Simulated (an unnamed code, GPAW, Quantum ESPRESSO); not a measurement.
# Simulated XPS, UPS and emission spectra of NaScSe2, part 3 of 9

Wanted: projected DOS of NaScSe2, weighted into photoemission and X-ray emission spectra, at several levels of theory.

unnamed code, Quantum ESPRESSO 7.5 and GPAW 26.7.0; DFT, PBE, plane-wave PAW, default files, scalar-relativistic (the session's first sound run).

So far. Step 2 (Self-consistent run, DOS and bands): At this level the gap is 1.27 eV on the path. Step 4 (With LDA): At this level the gap is 1.15 eV on the path.

## 5. A coarser DOS mesh

This step: DFT, PBE, plane-wave PAW, default files, scalar-relativistic (unnamed code).

A coarser mesh is cheaper; this run shows what it does to the DOS.

Input file input.yaml:

```yaml
crystal:
  lattice:
    - [1.9595499654, 1.1313467, 6.90267]
    - [-1.9595499654, 1.1313467, 6.90267]
    - [0.0, -2.2626934, 6.90267]
  atoms:
    - { symbol: Se, position: [0.76042, 0.76042, 0.76042] }
    - { symbol: Se, position: [0.23958, 0.23958, 0.23958] }
    - { symbol: Sc, position: [0.5, 0.5, 0.5] }
    - { symbol: Na, position: [0.0, 0.0, 0.0] }
kpoints:
  mp_grid: { grid: [8, 8, 8] }
scf:
  occupations: { method: fermi_dirac, width: 0.02 }
  n_extra_bands: 12
hamiltonian:
  xc: pbe
  pseudopotentials: { kind: paw }
output:
  forces: true
  stress: true
  dos:
    projected: true
    de: 0.05
    e_range: [-28, 12]
    nscf_kmesh: { grid: [8, 8, 8] }
```

Run with:

```sh
> dft run input.yaml --threads 2 --pin off --max-ram 6144MiB --backend cpu --events-out ev --progress --plain --runs-dir out
```

Numbers of over 12 decimals in the logs are rounded to 6 here.

What it wrote:

```text
[...]
Crystal: 4 atoms, lattice volume = 91.816 Å³
Basis set: ecut = 420 eV, 1799 PW (Γ), FFT grids on a1−a3, a2−a3, a3, exchange–correlation on 54×54×100 points (8 copies of the dense FFT grid, shifted against one another)
Bands: 38, of which v1, the nominal top of the filled ones, is band 26 counted from 1 (25 counted from 0)
Symmetry: 12 space group operations
[...]
k-points: 65 of 512
[...]
SCF iter   1: F=—  HF=-14566.740668 eV  |F-HF|=—  |Δ(HF+E_count)|=         —  Δρ=6.55e-4  dr2=3.36e-4  ethr=1.77e-3  ⟨swp⟩=5.9  Hψ=9565  notcnv=0  defer=6
[...]
SCF iter   6: F=-14566.741135 eV  HF=-14566.741135 eV  |F-HF|=2.51e-8  |Δ(HF+E_count)|=   1.75e-7  Δρ=7.45e-6  dr2=5.12e-8  ethr=1.92e-10  ⟨swp⟩=6.5  Hψ=10875  notcnv=0
SCF 1 converged in 6 iterations: F = -14566.741135 eV  dr2 = 5.12e-8
[...]
SCF converged after 6 iterations
Free energy (F): -14566.741135 eV
[...]
Internal energy: -14566.741135 eV  (E = F + TS)
E sigma→0 (E₀):  -14566.741135 eV
Fermi energy:    7.877751 eV
[...]
--- Forces (eV/Å), atoms counted from 1 ---
  atom   1  Se    -0.00000000     0.00000000    -0.06208733
  atom   2  Se     0.00000000    -0.00000000     0.06208733
  atom   3  Sc     0.00000000     0.00000000     0.00000000
  atom   4  Na    -0.00000000     0.00000000    -0.00000000
  max |Σ_I F_I| component: 2.89e-19 eV/Å
--- Stress (GPa, compression-positive) ---
        0.988541       0.000000      -0.000000
        0.000000       0.988541       0.000000
       -0.000000       0.000000       1.033489
  P = ⅓ Tr σ = 1.0035 GPa (10.035 kbar)
--- Band table (eV; the first three rows and the last of 65) ---
  k-point 0: bands = [... 22 lower, 5.5022, 6.8015, 7.2414, 7.2414, 9.1753, 9.1753, 9.3955, 10.6907, ... 8 higher]
  k-point 1: bands = [... 22 lower, 5.5212, 6.3456, 6.8839, 6.9513, 9.1756, 9.4536, 9.5303, 10.6572, ... 8 higher]
  k-point 2: bands = [... 22 lower, 4.9923, 5.5511, 6.4742, 6.5649, 8.9995, 9.8283, 9.8667, 10.5636, ... 8 higher]
  k-point 64: bands = [... 22 lower, 5.5419, 5.5419, 7.1435, 7.1435, 9.1841, 9.1841, 9.5581, 11.2997, ... 8 higher]
```

It took 11 s on 2 threads of Arm Neoverse V1, shared host; peak memory 0.52 GiB; 21 s of CPU time.

This step gave:

| Quantity | Value |
| --- | --- |
| free energy | -14566.7411 eV |
| Fermi energy | 7.878 eV |
| pressure | 1.004 GPa |
| gap on the k-mesh | 1.270 eV |
| share of occupied states in no projected shell | 0.0052 of the occupied states in the window |

The DOS has structure finer than the step of the table below, so its rows give means over 2 eV, whole bins alone (the curve runs from -24.7 to 8.51 eV). Peaks (eV: height): total -23.2: 60, -11.7: 16.0, -1.7: 9.59, 2.8: 10.5; Se 4p -3.2: 5.75, -1.7: 7.31, 3.9: 1.56; Se 4s -11.7: 14.6; Sc 3d -1.7: 2.07, 1.9: 4.53, 2.8: 9.47, 3.9: 4.38; Sc 4s -3.5: 0.392, 6.3: 0.331, 7.1: 0.322, 8.1: 0.345.

* holds the states left over by the projection beside any projected weight of its own, shared among the starred shells. DOS against E, zero at the valence-band maximum; means over each step; 7 of 9 lines; values in states/eV/cell:

| E (eV) | total | Se 4p | Se 4s | Sc 3d | Sc 4s | Na 3s | Sc 4p* |
| --- | --- | --- | --- | --- | --- | --- | --- |
| -14 | 0 | 0 | 0 | 0 | 0 | 0 | 0 |
| -12 | 2.00 | 0.00864 | 1.73 | 0.0801 | 0.107 | 0.0640 | 0.00819 |
| -10 | 0 | 0 | 0 | 0 | 0 | 0 | 0 |
| -8 | 0 | 0 | 0 | 0 | 0 | 0 | 0 |
| -6 | 0 | 0 | 0 | 0 | 0 | 0 | 0 |
| -4 | 1.63 | 1.27 | 0.0253 | 0.154 | 0.108 | 0.0608 | 0.0105 |
| -2 | 3.72 | 3.01 | 0.0266 | 0.561 | 0.0325 | 0.0403 | 0.0297 |
| 0 | 0.650 | 0.589 | 0.00229 | 0.0446 | 0.00178 | 0.00322 | 0.00530 |
| 2 | 2.99 | 0.217 | 0.0150 | 2.61 | 0.0320 | 0.0514 | 0.0305 |
| 4 | 2.17 | 0.415 | 0.0989 | 1.31 | 0.0281 | 0.156 | 0.0793 |
| 6 | 2.16 | 0.184 | 0.0559 | 0.0986 | 0.236 | 0.371 | 0.607 |

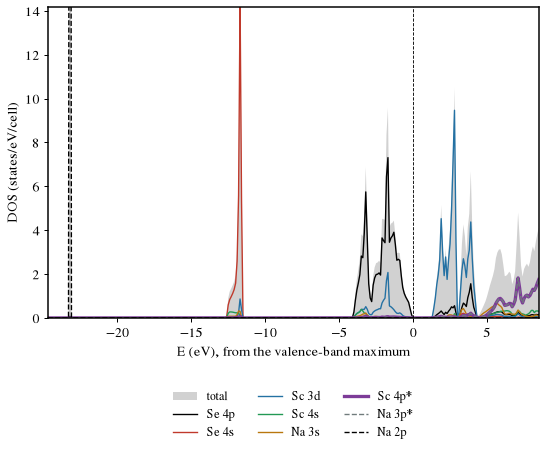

DOS against E. The peaks of deep states run off the scale.

This run's widths, added to any smearing of the DOS itself: Gaussian 0.2 eV, Lorentzian 0.2 eV plus 0.05 an eV of depth. Intensity against binding energy, zero at the valence-band maximum; values in % of the maximum within 13 eV:

| binding energy (eV) | 21.2 eV | 40.8 eV | 1486.7 eV | 5950 eV |
| --- | --- | --- | --- | --- |
| 0.0 | 6.08 | 4.07 | 7.10 | 3.68 |
| 2.5 | 43.8 | 39.1 | 46.6 | 24.1 |
| 5.0 | 2.00 | 1.80 | 2.64 | 1.58 |
| 7.5 | 0.403 | 0.645 | 1.38 | 1.24 |
| 10.0 | 0.176 | 1.31 | 5.16 | 5.78 |
| 12.5 | - | 5.33 | 29.8 | 34.3 |
| 15.0 | - | 0.877 | 1.90 | 1.89 |
| 17.5 | - | 1.23 | 1.08 | 0.665 |
| 20.0 | - | 3.46 | 1.92 | 0.501 |
| 22.5 | - | 37.9 | 18.6 | 2.48 |

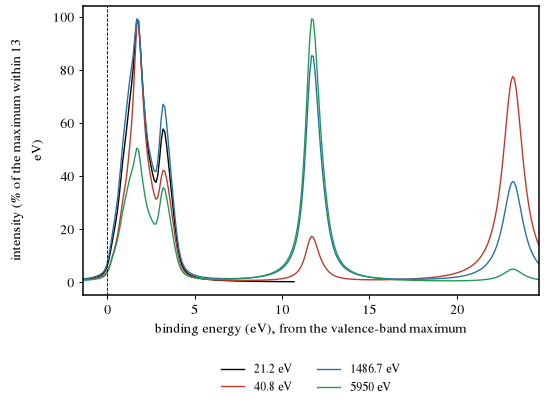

Intensity against binding energy.

Spectra as before, but with a recipe of its own (widths, and in some runs the light), which changes peak heights and what is resolved: Gaussian 0.2 eV, Lorentzian 0.2 eV plus 0.05 times the binding energy, unpolarised light, analyser at 60°, Fermi edge at 300 K; some photon energies differ too.

## 6. Quantum ESPRESSO: self-consistent run

This step: DFT, PBE, plane waves, ultrasoft GBRV pseudopotentials, scalar-relativistic (Quantum ESPRESSO 7.5).

The main run's cell is run in Quantum ESPRESSO, with other potentials, to see which digits hang on the program.

Input file scf.in:

```
&control
  calculation = 'scf'
  prefix = 'pes'
  outdir = './tmp'
  pseudo_dir = './pp'
  tprnfor = .true.
  tstress = .true.
/
&system
  ibrav = 0
  nat = 4
  ntyp = 3
  ecutwfc = 40.0
  ecutrho = 200.0
  occupations = 'smearing'
  nbnd = 28
  smearing = 'fd'
  degauss = 0.00147
/
&electrons
  conv_thr = 4e-09
  mixing_beta = 0.5
  electron_maxstep = 120
/
ATOMIC_SPECIES
Se 78.9710 se_pbe_v1.uspp.F.UPF
Sc 44.9559 sc_pbe_v1.uspp.F.UPF
Na 22.9898 na_pbe_v1.5.uspp.F.UPF
CELL_PARAMETERS angstrom
 1.959549965 1.131346700 6.902670000
 -1.959549965 1.131346700 6.902670000
 0.000000000 -2.262693400 6.902670000
ATOMIC_POSITIONS crystal
Se 0.760420000 0.760420000 0.760420000
Se 0.239580000 0.239580000 0.239580000
Sc 0.500000000 0.500000000 0.500000000
Na 0.000000000 0.000000000 0.000000000
K_POINTS automatic
8 8 8 0 0 0
```

Run with:

```sh
> OMP_NUM_THREADS=1 mpirun -n 2 pw.x -nk 2 -in scf.in > scf.out
```

What it wrote:

```text
Program PWSCF v.7.5 starts

     This program is part of the open-source Quantum ESPRESSO suite
     for quantum simulation of materials; please cite
         "P. Giannozzi et al., J. Phys.:Condens. Matter 21 395502 (2009);
         "P. Giannozzi et al., J. Phys.:Condens. Matter 29 465901 (2017);
         "P. Giannozzi et al., J. Chem. Phys. 152 154105 (2020);
          URL
     in publications or presentations arising from this work. More details at

     Parallel version (MPI & OpenMP), running on       2 processor cores
     Number of MPI processes:                 2
     Threads/MPI process:                     1

     MPI processes distributed on     1 nodes
     14199 MiB available memory on the printing compute node when the environment starts

     Current dimensions of program PWSCF are:
     Max number of different atomic species (ntypx) = 10
     Max number of k-points (npk) =  40000
     Max angular momentum in pseudopotentials (lmaxx) =  4
     Message from routine setup:
     using ibrav=0 with symmetry is DISCOURAGED, use correct ibrav instead

     K-points division:     npool     =       2
     Subspace diagonalization in iterative solution of the eigenvalue problem:
     a serial algorithm will be used

     G-vector sticks info
     --------------------
     sticks:   dense  smooth     PW     G-vecs:    dense   smooth      PW
     Sum        1555    1239    403                29579    21215    3935

     Using Slab Decomposition

     bravais-lattice index     =            0
     lattice parameter (alat)  =      13.7271  a.u.
     unit-cell volume          =     619.6080 (a.u.)^3
     number of atoms/cell      =            4
     number of atomic types    =            3
     number of electrons       =        32.00
     number of Kohn-Sham states=           28
     kinetic-energy cutoff     =      40.0000  Ry
     charge density cutoff     =     200.0000  Ry
     scf convergence threshold =      4.0E-09
     mixing beta               =       0.5000
     number of iterations used =            8  plain     mixing
     Exchange-correlation=  SLA  PW   PBX  PBC
                           (   1   4   3   4   0   0   0)

     celldm(1)=  13.727093  celldm(2)=   0.000000  celldm(3)=   0.000000
     celldm(4)=   0.000000  celldm(5)=   0.000000  celldm(6)=   0.000000

     crystal axes: (cart. coord. in units of alat)
               a(1) = (   0.269759   0.155746   0.950249 )
               a(2) = (  -0.269759   0.155746   0.950249 )
               a(3) = (   0.000000  -0.311491   0.950249 )

     reciprocal axes: (cart. coord. in units 2 pi/alat)
               b(1) = (  1.853503  1.070121  0.350785 )
               b(2) = ( -1.853503  1.070121  0.350785 )
               b(3) = (  0.000000 -2.140241  0.350785 )

     PseudoPot. # 1 for Se read from file:
     ./pp/se_pbe_v1.uspp.F.UPF
     Pseudo is Ultrasoft + core correction, Zval =  6.0
     Generated by new atomic code, or converted to UPF format
     Using radial grid of  877 points,  6 beta functions with:
                l(1) =   0
                l(2) =   0
                l(3) =   1
                l(4) =   1
                l(5) =   2
                l(6) =   2
     Q(r) pseudized with  8 coefficients,  rinner =    1.300   1.300   1.300
                                                       1.300   1.300

     PseudoPot. # 2 for Sc read from file:
     ./pp/sc_pbe_v1.uspp.F.UPF
     Pseudo is Ultrasoft + core correction, Zval = 11.0
     Generated by new atomic code, or converted to UPF format
     Using radial grid of  849 points,  6 beta functions with:
                l(1) =   0
                l(2) =   0
                l(3) =   1
                l(4) =   1
                l(5) =   2
                l(6) =   2
     Q(r) pseudized with  6 coefficients,  rinner =    1.200   1.200   1.200
                                                       1.200   1.200

     PseudoPot. # 3 for Na read from file:
     ./pp/na_pbe_v1.5.uspp.F.UPF
     Pseudo is Ultrasoft, Zval =  9.0
     Generated by new atomic code, or converted to UPF format
     Using radial grid of  819 points,  5 beta functions with:
                l(1) =   0
                l(2) =   0
                l(3) =   1
                l(4) =   1
                l(5) =   2
     Q(r) pseudized with  8 coefficients,  rinner =    1.250   1.250   1.250
                                                       1.250   1.250

     atomic species   valence    mass     pseudopotential
     Se                6.00    78.97100     Se( 1.00)
     Sc               11.00    44.95590     Sc( 1.00)
     Na                9.00    22.98980     Na( 1.00)

     12 Sym. Ops., with inversion, found

   Cartesian axes

     site n.     atom                  positions (alat units)
         1        Se     tau(   1) = (   0.0000000   0.0000000   2.1677650  )
         2        Se     tau(   2) = (  -0.0000000   0.0000000   0.6829820  )
         3        Sc     tau(   3) = (   0.0000000   0.0000000   1.4253735  )
         4        Na     tau(   4) = (   0.0000000   0.0000000   0.0000000  )

     number of k points=    65  Fermi-Dirac smearing, width (Ry)=  0.0015
                       cart. coord. in units 2pi/alat
        k(    1) = (   0.0000000   0.0000000   0.0000000), wk =   0.0039062
        k(    2) = (   0.0000000  -0.2675302   0.0438482), wk =   0.0234375
        k(    3) = (   0.0000000  -0.5350603   0.0876963), wk =   0.0234375
        k(    4) = (   0.0000000  -0.8025905   0.1315445), wk =   0.0234375
        k(    5) = (   0.0000000   1.0701206  -0.1753926), wk =   0.0117188
        k(    6) = (  -0.2316879  -0.1337651   0.0876963), wk =   0.0234375
        k(    7) = (  -0.2316879  -0.4012952   0.1315445), wk =   0.0468750
        k(    8) = (  -0.2316879  -0.6688254   0.1753926), wk =   0.0468750
        k(    9) = (  -0.2316879   1.2038857  -0.1315445), wk =   0.0468750
        k(   10) = (  -0.2316879   0.9363555  -0.0876963), wk =   0.0468750
        k(   11) = (  -0.2316879   0.6688254  -0.0438482), wk =   0.0468750
        k(   12) = (  -0.2316879   0.4012952   0.0000000), wk =   0.0234375
        k(   13) = (  -0.4633758  -0.2675302   0.1753926), wk =   0.0234375
        k(   14) = (  -0.4633758  -0.5350603   0.2192408), wk =   0.0468750
        k(   15) = (  -0.4633758   1.3376508  -0.0876963), wk =   0.0468750
        k(   16) = (  -0.4633758   1.0701206  -0.0438482), wk =   0.0468750
[...]
k(   58) = (   1.3901275   0.2675302  -0.1753926), wk =   0.0234375
        k(   59) = (   1.1584396   0.6688254  -0.1753926), wk =   0.0234375
[...]
k =-0.2317 0.9364-0.0877 (  2639 PWs)   bands (ev):

[...]
12.9922  14.1906  14.9733  15.5618

          k =-0.2317 0.6688-0.0438 (  2651 PWs)   bands (ev):

[...]
13.9294  14.4235  14.6268  15.2599

          k =-0.2317 0.4013 0.0000 (  2653 PWs)   bands (ev):

[...]
14.1326  14.3029  15.2990  15.3683

          k =-0.4634-0.2675 0.1754 (  2651 PWs)   bands (ev):

[...]
14.4988  14.6579  15.1718  15.5073

          k =-0.4634-0.5351 0.2192 (  2653 PWs)   bands (ev):

[...]
13.9196  14.8246  14.9172  15.0414

          k =-0.4634 1.3377-0.0877 (  2643 PWs)   bands (ev):

[...]
13.9514  14.2374  15.1925  15.6000

          k =-0.4634 1.0701-0.0438 (  2636 PWs)   bands (ev):

[...]
13.9256  14.2026  14.9367  15.5573

          k =-0.4634 0.8026 0.0000 (  2645 PWs)   bands (ev):

[...]
k =-0.6951-0.4013 0.2631 (  2649 PWs)   bands (ev):

[...]
k =-0.6951 1.4714-0.0438 (  2631 PWs)   bands (ev):

[...]
k =-0.6951 1.2039-0.0000 (  2630 PWs)   bands (ev):

[...]
k = 0.9268 0.5351-0.3508 (  2648 PWs)   bands (ev):

[...]
k = 0.0000 0.0000 0.1315 (  2661 PWs)   bands (ev):

[...]
k = 0.0000-0.2675 0.1754 (  2651 PWs)   bands (ev):

[...]
k = 0.0000-0.5351 0.2192 (  2649 PWs)   bands (ev):

[...]
k = 0.0000 1.3377-0.0877 (  2650 PWs)   bands (ev):

[...]
k = 0.0000 1.0701-0.0438 (  2635 PWs)   bands (ev):

[...]
k = 0.0000 0.8026 0.0000 (  2640 PWs)   bands (ev):

[...]
k = 0.0000 0.5351 0.0438 (  2653 PWs)   bands (ev):

[...]
k =-0.2317-0.1338 0.2192 (  2648 PWs)   bands (ev):

[...]
k =-0.2317-0.4013 0.2631 (  2656 PWs)   bands (ev):

[...]
k =-0.2317 1.4714-0.0438 (  2650 PWs)   bands (ev):

[...]
k =-0.2317 1.2039-0.0000 (  2644 PWs)   bands (ev):

[...]
k =-0.2317 0.9364 0.0438 (  2639 PWs)   bands (ev):

[...]
k =-0.2317 0.6688 0.0877 (  2649 PWs)   bands (ev):

[...]
k =-0.4634-0.2675 0.3069 (  2655 PWs)   bands (ev):

[...]
k =-0.4634 1.6052 0.0000 (  2654 PWs)   bands (ev):

[...]
k =-0.4634 1.3377 0.0438 (  2639 PWs)   bands (ev):

[...]
k =-0.4634 1.0701 0.0877 (  2632 PWs)   bands (ev):

[...]
k =-0.4634 0.8026 0.1315 (  2637 PWs)   bands (ev):

[...]
k = 1.1584 0.6688-0.3069 (  2661 PWs)   bands (ev):

[...]
k = 1.1584 0.4013-0.2631 (  2643 PWs)   bands (ev):

[...]
k = 1.1584 0.1338-0.2192 (  2629 PWs)   bands (ev):

[...]
k = 1.1584-0.1338-0.1754 (  2630 PWs)   bands (ev):

[...]
k = 0.9268 0.5351-0.2192 (  2640 PWs)   bands (ev):

[...]
k = 0.9268 0.2675-0.1754 (  2637 PWs)   bands (ev):

[...]
k = 0.6951 0.4013-0.1315 (  2642 PWs)   bands (ev):

[...]
k = 0.0000 0.0000 0.2631 (  2654 PWs)   bands (ev):

[...]
k = 0.0000-0.2675 0.3069 (  2654 PWs)   bands (ev):

[...]
k = 0.0000 1.6052 0.0000 (  2668 PWs)   bands (ev):

[...]
k = 0.0000 1.3377 0.0438 (  2665 PWs)   bands (ev):

[...]
k = 0.0000 1.0701 0.0877 (  2627 PWs)   bands (ev):

[...]
k =-0.2317-0.1338 0.3508 (  2650 PWs)   bands (ev):

[...]
k =-0.2317 1.7389 0.0438 (  2662 PWs)   bands (ev):

[...]
k =-0.2317 1.4714 0.0877 (  2650 PWs)   bands (ev):

[...]
k =-0.2317 1.2039 0.1315 (  2641 PWs)   bands (ev):

[...]
k = 1.3901 0.8026-0.2631 (  2657 PWs)   bands (ev):

[...]
k = 1.3901 0.5351-0.2192 (  2657 PWs)   bands (ev):

[...]
k = 1.3901 0.2675-0.1754 (  2640 PWs)   bands (ev):

[...]
13.8520  14.5986  15.3383  15.5494

          k = 1.1584 0.6688-0.1754 (  2649 PWs)   bands (ev):

[...]
13.3883  14.4387  15.8824  16.1724

          k = 0.0000 0.0000 0.3946 (  2654 PWs)   bands (ev):

[...]
14.2837  14.2837  16.2058  16.2058

          k = 0.0000 1.8727 0.0877 (  2656 PWs)   bands (ev):

[...]
14.0915  14.7825  14.8312  15.3242

          k = 0.0000 1.6052 0.1315 (  2650 PWs)   bands (ev):

[...]
13.7493  14.6858  14.8366  15.1097

          k = 1.6218 0.9364-0.2192 (  2653 PWs)   bands (ev):

[...]
-6.4652  -5.9341   2.7982   3.3907   4.2509   4.6980   5.0337   5.5630
     7.8359   8.1274   8.5124   9.3133   9.8960  11.7437  11.9287  12.4363
    14.0329  14.5858  14.8719  15.5342

          k = 1.6218 0.6688-0.1754 (  2666 PWs)   bands (ev):

   -45.3759 -43.6212 -22.2336 -22.2210 -22.2039 -17.3046 -17.2992 -17.2955
    -6.2848  -5.8717   2.9573   2.9575   4.1768   4.3097   4.8626   5.1200
     7.9929   8.0389   8.7939   9.0905   9.6171  12.2788  12.8916  12.9149
    13.6203  13.8873  13.9987  15.8700

          k = 0.0000 0.0000-0.5262 (  2660 PWs)   bands (ev):

   -45.3761 -43.6228 -22.2391 -22.1975 -22.1975 -17.2975 -17.2971 -17.2971
    -6.5624  -5.9745   2.7211   3.9045   4.2321   4.2321   5.8340   5.8340
     7.8706   7.8706   8.2448   9.9928   9.9928  10.9255  11.4926  12.0159
    14.3191  14.3191  16.2057  16.3599

     the Fermi energy is     6.5279 ev

!    total energy              =    -277.34039542 Ry
     estimated scf accuracy    <          1.3E-09 Ry
     smearing contrib. (-TS)   =      -0.00000000 Ry
     internal energy E=F+TS    =    -277.34039542 Ry

     The total energy is F=E-TS. E is the sum of the following terms:
     one-electron contribution =    -120.81454571 Ry
     hartree contribution      =      69.75796598 Ry
     xc contribution           =     -87.30601290 Ry
     ewald contribution        =    -138.97780280 Ry

     convergence has been achieved in   9 iterations

     Forces acting on atoms (cartesian axes, Ry/au):

     atom    1 type  1   force =    -0.00000000   -0.00000000   -0.00215020
     atom    2 type  1   force =     0.00000000   -0.00000000    0.00215020
     atom    3 type  2   force =     0.00000000   -0.00000000    0.00000000
     atom    4 type  3   force =     0.00000000   -0.00000000    0.00000000

     Total force =     0.003041     Total SCF correction =     0.000069

     Computing stress (Cartesian axis) and pressure

          total   stress  (Ry/bohr**3)                   (kbar)     P=       10.15
   0.00006734  -0.00000000  -0.00000000            9.91       -0.00       -0.00
   0.00000000   0.00006734   0.00000000            0.00        9.91        0.00
   0.00000000  -0.00000000   0.00007239            0.00       -0.00       10.65

     XML data file, charge density, pseudopotentials, collected wavefunctions

     Called by init_run:

     Called by electrons:

     Called by c_bands:

     Called by *egterg:

     Called by h_psi:

     General routines

     Parallel routines

=------------------------------------------------------------------------------=
   JOB DONE.
=------------------------------------------------------------------------------=
```

Numbers from this step:

| Quantity | Value |
| --- | --- |
| free energy | -3773.4083 eV |
| Fermi energy | 6.528 eV |
| pressure | 1.015 GPa |
| gap on the k-mesh | 1.263 eV |

At this level the gap is 1.26 eV on the k-mesh of the self-consistent run, which can miss the band edges.

(Continued in part 4 of 9.)

[Logs are printed without paths, hosts, clocks, repeated set-up lines and the standing remarks that a program may print on its own settings, such as how far it seeks lower states.]

[Hosts, paths, dates, database ids (printed as entryN), source tags and the programs' standing remarks are cut or masked in the printed files.]

[Maps of the electrostatic potential energy from the unnamed code leave out the sawtooth potential of an applied field or a dipole correction, so their vacuum need not be flat; work functions include it.]

[Peak lists hold at most the 14 tallest peaks of each spectrum; further lines can be left out.]
